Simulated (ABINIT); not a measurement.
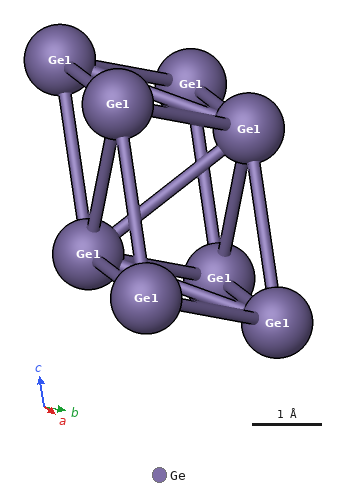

**Figure 1.** The structure (ball-and-stick view of the reduced cell, seen slightly off an axis; atoms are numbered from 1 in the order of the input). An atom can appear more than once, as a periodic image.

Run report: Ge, single-point calculation

- system: Ge (P-1, 1 atom in the cell)
- method: Kohn-Sham DFT of a periodic cell, PBE, JTH PAW PBE v2.0, no spin polarisation (ABINIT 10.8.3)

The structure derives from a Materials Project entry.

Input:
```
# Pseudopotentials
pp_dirpath "./"
pseudos "Ge.GGA_PBE-JTH.xml"

# Structure
acell 2.9809209285 2.9627300503 2.9138357354 Angstrom
rprim
    -0.0094629481     0.7051500863     0.7089949283
     0.6992283147    -0.0109869578     0.7148139972
     0.7011241352     0.7130379845    -0.0013340526
ntypat 1
znucl 32
natom 1
typat 1
xred
     0.0000000000     0.0000000000     0.0000000000
chkprim 0
chksymtnons 0
tolsym 1.0e-6

# Plane-wave basis
ecut 598.650497 eV
pawecutdg 44.0
pawxcdev 0

# k points
kptopt 1
ngkpt 11 11 11
nshiftk 1
shiftk 0.0 0.0 0.0

# Exchange and correlation
ixc 11

# Bands and occupations
nband 11
occopt 3
tsmear 0.00183747

# SCF cycle
nstep 100
tolvrs 1.0e-9

# Output
iomode 3
prtwf 0
prtden 0
prteig 0
prtebands 0
```

Hardware: 1 thread of Arm Neoverse V1, 24 GiB of memory available, shared host.

Launch command:
```bash
abinit run.abi > log 2>&1
```

Output:
```
.Version 10.8.3 of ABINIT
 Symmetries : space group P-1 (#  2); Bravais aP (primitive triclinic)
================================================================================
 Values of the parameters that define the memory need of the present run
     intxc =       0    ionmov =       0      iscf =      17    lmnmax =      18
     lnmax =       6     mgfft =      24  mpssoang =       3    mqgrid =    3001
     natom =       1  nloc_mem =       2    nspden =       1   nspinor =       1
    nsppol =       1      nsym =       2    n1xccc =       1    ntypat =       1
    occopt =       3   xclevel =       2
       mpw =         626          nfft =       13824          nkpt =         666
 PAW method is used; the additional fine FFT grid is defined by:
   mgfftf=        36    nfftf =     46656
================================================================================
================================================================================

--------------------------------------------------------------------------------
------------- Echo of variables that govern the present computation ------------
--------------------------------------------------------------------------------
 -outvars: echo values of preprocessed input variables --------
            acell      5.6331241579E+00  5.5987483801E+00  5.5063515158E+00 Bohr
              amu      7.26100000E+01
          chkprim           0
      chksymtnons           0
             ecut      2.20000000E+01 Hartree
                       outvar_i_n : Printing only first  50 k-points.
              ixc          11
                       outvar_i_n : Printing only first  50 k-points.
         kptrlatt       11    0    0      0   11    0      0    0   11
          kptrlen      6.05698667E+01
            natom           1
            nband          11
            ngfft          24      24      24
          ngfftdg          36      36      36
             nkpt         666
            nstep         100
             nsym           2
           ntypat           1
                       prtocc : prtvol=0, do not print more k-points.
           occopt           3
        pawecutdg      4.40000000E+01 Hartree
         pawxcdev           0
           prtden           0
        prtebands           0
           prteig           0
            prtwf           0
            rprim     -9.4629481000E-03  7.0515008630E-01  7.0899492830E-01
                       6.9922831470E-01 -1.0986957800E-02  7.1481399720E-01
                       7.0112413520E-01  7.1303798450E-01 -1.3340526000E-03
          spgroup           2
           tolsym      1.00000000E-06
           tolvrs      1.00000000E-09
           tsmear      1.83747000E-03 Hartree
            typat      1
           useylm           1
                       outvars : Printing only first  50 k-points.
            znucl       32.00000

================================================================================

 chkinp: Checking input parameters for consistency.

================================================================================
== DATASET  1 ==================================================================

--- !DatasetInfo
iteration_state: {dtset: 1, }
dimensions: {natom: 1, nkpt: 666, mband: 11, nsppol: 1, nspinor: 1, nspden: 1, mpw: 626, }
cutoff_energies: {ecut:  22.0, pawecutdg:  44.0, }
electrons: {nelect:   1.40000000E+01, charge:   0.00000000E+00, occopt:   3.00000000E+00, tsmear:   1.83747000E-03, }
meta: {optdriver: 0, ionmov: 0, optcell: 0, iscf: 17, paral_kgb: 0, }
...

 Exchange-correlation functional for the present dataset will be:
  GGA: Perdew-Burke-Ernzerhof functional - ixc=11
  J.P.Perdew, K.Burke, M.Ernzerhof, PRL 77, 3865 (1996)

 Real(R)+Recip(G) space primitive vectors, cartesian coordinates (Bohr,Bohr^-1):
 R(1)= -0.0533060  3.9721980  3.9938565  G(1)= -0.1260435  0.1241718  0.1252039
 R(2)=  3.9148034 -0.0615132  4.0020637  G(2)=  0.1260227 -0.1236838  0.1246951
 R(3)=  3.8606359  3.9262378 -0.0073458  G(3)=  0.1294934  0.1271337 -0.1247159
 Unit cell volume ucvol=  1.2466012E+02 bohr^3
 Angles (23,13,12)=  6.12193219E+01  6.03158564E+01  6.04992283E+01 degrees

 Coarse grid specifications (used for wave-functions):

 getcut: wavevector=  0.0000  0.0000  0.0000  ngfft=  24  24  24
         ecut(hartree)=     22.000   => boxcut(ratio)=   2.01823

 Fine grid specifications (used for densities):

 getcut: wavevector=  0.0000  0.0000  0.0000  ngfft=  36  36  36
         ecut(hartree)=     44.000   => boxcut(ratio)=   2.14066

--- Pseudopotential description ------------------------------------------------
- pspini: atom type   1  psp file is ./Ge.GGA_PBE-JTH.xml
 Pseudopotential format is: paw10
 basis_size (lnmax)=  6 (lmn_size= 18), orbitals=   0   0   1   1   2   2
 Spheres core radius: rc_sph= 2.30476891
 Shapefunction is SIN type: shapef(r)=[sin(pi*r/rshp)/(pi*r/rshp)]**2
 Radius for shape functions =  1.99988291
 Compensation charge density is not taken into account in XC energy/potential

   2.83683711E+02                                ecore*ucvol(ha*bohr**3)
--------------------------------------------------------------------------------

================================================================================

--- !BeginCycle
iteration_state: {dtset: 1, }
solver: {iscf: 17, nstep: 100, nline: 4, wfoptalg: 10, }
tolerances: {tolvrs: 1.00E-09, }
...

     iter   Etot(hartree)      deltaE(h)  residm     nres2
 ETOT  1  -95.205015715444    -9.521E+01 7.475E+00 1.028E+00
 ETOT  2  -95.567428928908    -3.624E-01 5.913E-01 9.138E-02
 ETOT  3  -95.567176329932     2.526E-04 1.944E-01 2.636E-02
 ETOT  4  -95.567138454088     3.788E-05 2.768E-02 6.672E-03
 ETOT  5  -95.567116903805     2.155E-05 1.815E-02 3.949E-04
 ETOT  6  -95.567114842764     2.061E-06 1.240E-02 2.379E-05
 ETOT  7  -95.567115491416    -6.487E-07 2.807E-02 5.708E-06
 ETOT  8  -95.567115531942    -4.053E-08 1.558E-02 1.447E-06
 ETOT  9  -95.567115518413     1.353E-08 2.523E-03 6.622E-07
 ETOT 10  -95.567115518144     2.689E-10 4.309E-03 2.533E-08
 ETOT 11  -95.567115517949     1.951E-10 2.025E-03 1.425E-08
 ETOT 12  -95.567115517840     1.092E-10 1.623E-03 1.426E-08
 ETOT 13  -95.567115517871    -3.133E-11 1.466E-03 1.609E-09
 ETOT 14  -95.567115517841     2.974E-11 7.125E-04 4.118E-10

 At SCF step   14       nres2   =  4.12E-10 < tolvrs=  1.00E-09 =>converged.

 Cartesian components of stress tensor (hartree/bohr^3)
  sigma(1 1)= -1.16218840E-04  sigma(3 2)= -6.46467295E-06
  sigma(2 2)= -1.29014952E-04  sigma(3 1)=  2.54146247E-06
  sigma(3 3)= -1.50050621E-04  sigma(2 1)= -5.26895291E-05

--- !ResultsGS
iteration_state: {dtset: 1, }
comment   : Summary of ground state results
lattice_vectors:
- [ -0.0533060,   3.9721980,   3.9938565, ]
- [  3.9148034,  -0.0615132,   4.0020637, ]
- [  3.8606359,   3.9262378,  -0.0073458, ]
lattice_lengths: [   5.63312,    5.59875,    5.50635, ]
lattice_angles: [ 61.219,  60.316,  60.499, ] # degrees, (23, 13, 12)
lattice_volume:   1.2466012E+02
convergence: {deltae:  2.974E-11, res2:  4.118E-10, residm:  7.125E-04, diffor: null, }
etotal    :  -9.55671155E+01
entropy   :   0.00000000E+00
fermie    :   3.47975415E-01
cartesian_stress_tensor: # hartree/bohr^3
- [ -1.16218840E-04,  -5.26895291E-05,   2.54146247E-06, ]
- [ -5.26895291E-05,  -1.29014952E-04,  -6.46467295E-06, ]
- [  2.54146247E-06,  -6.46467295E-06,  -1.50050621E-04, ]
pressure_GPa:   3.8766E+00
xred      :
- [  0.0000E+00,   0.0000E+00,   0.0000E+00, Ge]
cartesian_forces: # hartree/bohr
- [ -0.00000000E+00,  -0.00000000E+00,  -0.00000000E+00, ]
force_length_stats: {min:   0.00000000E+00, max:   0.00000000E+00, mean:   0.00000000E+00, }
...

 Integrated electronic density in atomic spheres:
 ------------------------------------------------
 Atom  Sphere_radius  Integrated_density
    1        2.30477         12.17942952

================================================================================

 ----iterations are completed or convergence reached----

 Mean square residual over all n,k,spin=   51.438E-08; max=  71.252E-05
 reduced coordinates (array xred) for    1 atoms
       0.000000000000      0.000000000000      0.000000000000
 rms dE/dt=  0.0000E+00; max dE/dt=  0.0000E+00; dE/dt below (all hartree)
    1       0.000000000000      0.000000000000      0.000000000000

 cartesian coordinates (angstrom) at end:
    1      0.00000000000000     0.00000000000000     0.00000000000000

 cartesian forces (hartree/bohr) at end:
    1     -0.00000000000000    -0.00000000000000    -0.00000000000000
 frms,max,avg= 0.0000000E+00 0.0000000E+00   0.000E+00  0.000E+00  0.000E+00 h/b

 cartesian forces (eV/Angstrom) at end:
    1     -0.00000000000000    -0.00000000000000    -0.00000000000000
 frms,max,avg= 0.0000000E+00 0.0000000E+00   0.000E+00  0.000E+00  0.000E+00 e/A
 length scales=  5.633124157852  5.598748380064  5.506351515789 bohr
              =  2.980920928500  2.962730050300  2.913835735400 angstroms
 Fermi (or HOMO) energy (hartree) =   0.34798   Average Vxc (hartree)=  -0.38950
 Eigenvalues (hartree) for nkpt= 666  k points:
 kpt#   1, nband= 11, wtk=  0.00075, kpt=  0.0000  0.0000  0.0000 (reduced coord)
  -0.56181   -0.56175   -0.56131   -0.55988   -0.55945   -0.14427    0.67127    0.68388
   0.69802    0.85329    0.86379
      occupation numbers for kpt#   1
   2.00000    2.00000    2.00000    2.00000    2.00000    2.00000    0.00000    0.00000
   0.00000    0.00000    0.00000
 prteigrs : prtvol=0 or 1, do not print more k-points.

--- !EnergyTerms
iteration_state     : {dtset: 1, }
comment             : Components of total free energy in Hartree
kinetic             :  6.47853832109118E+00
hartree             :  1.67290836675248E+01
xc                  : -2.30793008776029E+00
Ewald energy        : -5.66568256698029E+01
psp_core            :  2.27565725347090E+00
local_psp           : -5.98583567683316E+01
PAW spherical_terms : -2.22712554036957E+00
internal            : -9.55669588241774E+01
'-kT*entropy'       : -1.58157709210496E-04
total_energy        : -9.55671169818866E+01
total_energy_eV     : -2.60051373260897E+03
...

--- !EnergyTermsDC
iteration_state     : {dtset: 1, }
comment             : '"Double-counting" decomposition of free energy'
band_energy         : -5.01116437962922E+00
Ewald energy        : -5.66568256698029E+01
psp_core            :  2.27565725347090E+00
xc_dc               : -1.61287204234304E+01
PAW spherical_terms : -2.00459041407404E+01
internal            : -9.55669573601320E+01
'-kT*entropy'       : -1.58157709210496E-04
total_energy_dc     : -9.55671155178412E+01
total_energy_dc_eV  : -2.60051369277026E+03
...

--- !EnergyTermsWithPAWCore
iteration_state     : {dtset: 1, }
comment             : 'Components of total free energy, including PAW core contributions'
Total energy        : -2.09898536107294E+03
Total energy DC     : -2.09898535960890E+03
Total energy (eV)   : -5.71163013848158E+04
Total energy DC (eV): -5.71163013449771E+04
...

 Cartesian components of stress tensor (hartree/bohr^3)
  sigma(1 1)= -1.16218840E-04  sigma(3 2)= -6.46467295E-06
  sigma(2 2)= -1.29014952E-04  sigma(3 1)=  2.54146247E-06
  sigma(3 3)= -1.50050621E-04  sigma(2 1)= -5.26895291E-05

-Cartesian components of stress tensor (GPa)         [Pressure=  3.8766E+00 GPa]
- sigma(1 1)= -3.41927632E+00  sigma(3 2)= -1.90197245E-01
- sigma(2 2)= -3.79575093E+00  sigma(3 1)=  7.47724073E-02
- sigma(3 3)= -4.41464169E+00  sigma(2 1)= -1.55017947E+00

== END DATASET(S) ==============================================================
================================================================================

 -outvars: echo values of variables after computation  --------
            acell      5.6331241579E+00  5.5987483801E+00  5.5063515158E+00 Bohr
           etotal     -9.5567115518E+01
            fcart     -0.0000000000E+00 -0.0000000000E+00 -0.0000000000E+00
            rprim     -9.4629481000E-03  7.0515008630E-01  7.0899492830E-01
                       6.9922831470E-01 -1.0986957800E-02  7.1481399720E-01
                       7.0112413520E-01  7.1303798450E-01 -1.3340526000E-03
           strten     -1.1621883997E-04 -1.2901495167E-04 -1.5005062127E-04
                      -6.4646729458E-06  2.5414624682E-06 -5.2689529071E-05
 Calculation completed.
```

Key numbers:

```csv
quantity,value
outcome,converged
space group (tolerance 0.01 Å),P-1 (2)
electrons treated,14
free energy,−2600.5137 eV
Fermi energy,9.469 eV
gap on the k-point mesh,none (metallic)
pressure,3.88 GPa
largest force (length of the vector),under 0.001 eV/Å
wall time,2.4 min
peak memory,0.27 GiB
```
